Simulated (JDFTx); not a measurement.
# Band-structure run, with input and output: P

The run: band-structure run of P (Cmce, 4 atoms in the cell). Method and program: Kohn-Sham DFT of a periodic cell, LDA, PseudoDojo-SR-LDA-0.4.1-standard, no spin polarisation (JDFTx 1.7.0 (patched build)).

The structure derives from a Materials Project entry.

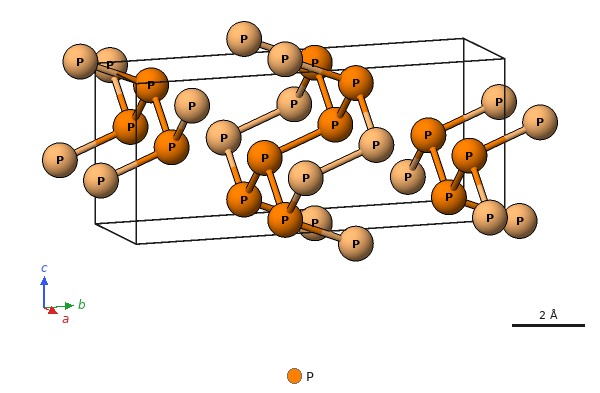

The input geometry (ball-and-stick view of the cell 2 times as large as that of the calculation, set on its symmetry axes, seen slightly off an axis; neighbours outside the cell are drawn fainter). An atom can appear more than once, as a periodic image. Near neighbours in the periodic cell (some may lie outside the picture): P has 3 P at 2.20 to 2.25 Å.

### The input
```
lattice \
    3.1137832283     3.1137832283     0.0000000000 \
  -10.3274245612    10.3274245612     0.0000000000 \
    0.0000000000     0.0000000000     8.5862268752
coords-type Lattice
ion P      0.9041431300     0.0958568700     0.5888151700 1
ion P      0.0958568700     0.9041431300     0.4111848300 1
ion P      0.5958568700     0.4041431300     0.0888151700 1
ion P      0.4041431300     0.5958568700     0.9111848300 1

ion-species pseudo/P.upf
elec-cutoff 24 192
elec-ex-corr lda-PW
elec-smearing Fermi 0.0018374661
elec-n-bands 16
electronic-minimize nIterations 30 energyDiffThreshold 1e-06
davidson-band-ratio 1.3
forces-output-coords Cartesian
include path.kpoints
symmetries none
fix-electron-density run.$VAR

dump-name bands.$VAR
dump End Ecomponents EigStats BandEigs Kpoints Forces
```

### File path.kpoints
```
kpoint +0.0000000000 +0.0000000000 +0.0000000000 0.020000000000
kpoint +0.0545453015 +0.0545453015 +0.0000000000 0.020000000000
kpoint +0.1090906029 +0.1090906029 +0.0000000000 0.020000000000
kpoint +0.1636359044 +0.1636359044 +0.0000000000 0.020000000000
kpoint +0.2181812058 +0.2181812058 +0.0000000000 0.020000000000
kpoint +0.2727265073 +0.2727265073 +0.0000000000 0.020000000000
kpoint +0.0000000000 +0.5000000000 +0.0000000000 0.020000000000
kpoint +0.0000000000 +0.5000000000 +0.1666666667 0.020000000000
kpoint +0.0000000000 +0.5000000000 +0.3333333333 0.020000000000
kpoint +0.0000000000 +0.5000000000 +0.5000000000 0.020000000000
kpoint +0.2727265073 +0.2727265073 +0.5000000000 0.020000000000
kpoint +0.2272720894 +0.2272720894 +0.5000000000 0.020000000000
kpoint +0.1818176715 +0.1818176715 +0.5000000000 0.020000000000
kpoint +0.1363632536 +0.1363632536 +0.5000000000 0.020000000000
kpoint +0.0909088358 +0.0909088358 +0.5000000000 0.020000000000
kpoint +0.0454544179 +0.0454544179 +0.5000000000 0.020000000000
kpoint +0.0000000000 +0.0000000000 +0.5000000000 0.020000000000
kpoint +0.0000000000 +0.0000000000 +0.3750000000 0.020000000000
kpoint +0.0000000000 +0.0000000000 +0.2500000000 0.020000000000
kpoint +0.0000000000 +0.0000000000 +0.1250000000 0.020000000000
kpoint +0.0000000000 +0.0000000000 +0.0000000000 0.020000000000
kpoint -0.1666666667 +0.1666666667 +0.0000000000 0.020000000000
kpoint -0.3333333333 +0.3333333333 +0.0000000000 0.020000000000
kpoint -0.5000000000 +0.5000000000 +0.0000000000 0.020000000000
kpoint -0.4545453015 +0.5454546985 +0.0000000000 0.020000000000
kpoint -0.4090906029 +0.5909093971 +0.0000000000 0.020000000000
kpoint -0.3636359044 +0.6363640956 +0.0000000000 0.020000000000
kpoint -0.3181812058 +0.6818187942 +0.0000000000 0.020000000000
kpoint -0.2727265073 +0.7272734927 +0.0000000000 0.020000000000
kpoint -0.2727265073 +0.7272734927 +0.1250000000 0.020000000000
kpoint -0.2727265073 +0.7272734927 +0.2500000000 0.020000000000
kpoint -0.2727265073 +0.7272734927 +0.3750000000 0.020000000000
kpoint -0.2727265073 +0.7272734927 +0.5000000000 0.020000000000
kpoint -0.3106054227 +0.6893945773 +0.5000000000 0.020000000000
kpoint -0.3484843382 +0.6515156618 +0.5000000000 0.020000000000
kpoint -0.3863632536 +0.6136367464 +0.5000000000 0.020000000000
kpoint -0.4242421691 +0.5757578309 +0.5000000000 0.020000000000
kpoint -0.4621210845 +0.5378789155 +0.5000000000 0.020000000000
kpoint -0.5000000000 +0.5000000000 +0.5000000000 0.020000000000
kpoint -0.5000000000 +0.5000000000 +0.4166666667 0.020000000000
kpoint -0.5000000000 +0.5000000000 +0.3333333333 0.020000000000
kpoint -0.5000000000 +0.5000000000 +0.2500000000 0.020000000000
kpoint -0.5000000000 +0.5000000000 +0.1666666667 0.020000000000
kpoint -0.5000000000 +0.5000000000 +0.0833333333 0.020000000000
kpoint -0.5000000000 +0.5000000000 +0.0000000000 0.020000000000
kpoint +0.0000000000 +0.0000000000 +0.5000000000 0.020000000000
kpoint -0.1250000000 +0.1250000000 +0.5000000000 0.020000000000
kpoint -0.2500000000 +0.2500000000 +0.5000000000 0.020000000000
kpoint -0.3750000000 +0.3750000000 +0.5000000000 0.020000000000
kpoint -0.5000000000 +0.5000000000 +0.5000000000 0.020000000000
```

Machine: 1 thread of Intel Xeon (Granite Rapids), 32 GiB of memory available, shared host.

Command:
```bash
jdftx -c 1 -i bands.in -o bands.out
```

### What the program printed
```
*************** JDFTx 1.7.0 (patched build) ***************

Input parsed successfully to the following command list (including defaults):
[... the input with its defaults ...]

---------- Initializing the Grid ----------
R =
[      3.11378      3.11378            0  ]
[     -10.3274      10.3274            0  ]
[            0            0      8.58623  ]
unit cell volume = 552.221
G =
[    1.00893  -0.304199          0  ]
[    1.00893   0.304199         -0  ]
[         -0          0   0.731775  ]
Minimum fftbox size, Smin = [  68  68  56  ]
Chosen fftbox size, S = [  70  70  56  ]

---------- Initializing tighter grid for wavefunction operations ----------
R =
[      3.11378      3.11378            0  ]
[     -10.3274      10.3274            0  ]
[            0            0      8.58623  ]
unit cell volume = 552.221
G =
[    1.00893  -0.304199          0  ]
[    1.00893   0.304199         -0  ]
[         -0          0   0.731775  ]
Minimum fftbox size, Smin = [  48  48  40  ]
Chosen fftbox size, S = [  48  48  40  ]

---------- Exchange Correlation functional ----------
Initalized Slater LDA exchange.
Initalized Perdew-Wang LDA correlation.

---------- Setting up pseudopotentials ----------
Width of ionic core gaussian charges (only for fluid interactions / plotting) set to 0

Reading pseudopotential file 'pseudo/P.upf':
  'P' pseudopotential, 'SLA  PW   NOGX NOGC' functional
  Generated using ONCVPSP code by D. R. Hamann
  5 valence electrons, 2 orbitals, 6 projectors, 1001 radial grid points, with lMax = 2
    3S    l: 0   occupation:  2.0   eigenvalue: -0.515099
    3P    l: 1   occupation:  3.0   eigenvalue: -0.205677
  Core radius for overlap checks: 1.66 bohrs.

Initialized 1 species with 4 total atoms.

Folded 50 k-points by 1x1x1 to 50 k-points.

---------- Setting up k-points, bands, fillings ----------
No reducable k-points.
Computing the number of bands and number of electrons
Calculating initial fillings.
nElectrons:  20.000000   nBands: 16   nStates: 50

----- Setting up reduced wavefunction bases (one per k-point) -----
average nbasis = 3099.780 , ideal nbasis = 3101.156

---------- Setting up ewald sum ----------
Optimum gaussian width for ewald sums = 2.597792 bohr.
Real space sum over 1521 unit cells with max indices [  6  6  4  ]
Reciprocal space sum over 3757 terms with max indices [  8  8  6  ]

---------- Allocating electronic variables ----------
Reading n from file 'run.n' ... done
Initializing wave functions:  linear combination of atomic orbitals

----------- Band structure minimization -------------
Minimization will be done independently for each quantum number.

---- Minimization of quantum number:     0  [ +0.0000000 +0.0000000 +0.0000000 ]  0.040000000 ----
BandDavidson: Iter:   0  Eband: +0.102788106830768
BandDavidson: Iter:   1  Eband: +0.089106617662684  dEband: -1.368149e-02
BandDavidson: Iter:   2  Eband: +0.086023129646677  dEband: -3.083488e-03
BandDavidson: Iter:   3  Eband: +0.085193004725361  dEband: -8.301249e-04
[... 864 lines of inner loops ...]
BandDavidson: Iter:  11  Eband: +0.082066687764526  dEband: -1.712775e-06
BandDavidson: Iter:  12  Eband: +0.082065820923905  dEband: -8.668406e-07
BandDavidson: Converged (dEband<1.000000e-06)
	FillingsUpdate:  mu: +0.244976570  nElectrons: 20.000000
WARNING: these k-points are no uniform mesh, so that mu and the fillings of partly filled bands are only those of these points: take mu from the calculation that made the density or potential.

Dumping 'bands.eigStats' ...
	eMin: -0.337324 at state 20 ( [ +0.000000 +0.000000 +0.000000 ] spin 0 )
	HOMO: +0.244657 at state 23 ( [ +0.500000 +0.500000 +0.000000 ] spin 0 )
	mu  : +0.244977
	LUMO: +0.245230 at state 44 ( [ +0.500000 +0.500000 +0.000000 ] spin 0 )
	eMax: +0.468671 at state 20 ( [ +0.000000 +0.000000 +0.000000 ] spin 0 )
	HOMO-LUMO gap: +0.000574
	Optical gap  : +0.000574 at state 23 ( [ +0.500000 +0.500000 +0.000000 ] spin 0 )
Done!
```

### Key numbers

```json
{"quantity": "outcome", "value": "converged"}
{"quantity": "space group (tolerance 0.01 Å)", "value": "Cmce (64)"}
{"quantity": "electrons treated", "value": "20"}
{"quantity": "Fermi energy", "value": "6.664 eV"}
{"quantity": "gap on the band path", "value": "0.02 eV"}
{"quantity": "wall time", "value": "27 s"}
{"quantity": "peak memory", "value": "0.1 GiB"}
```
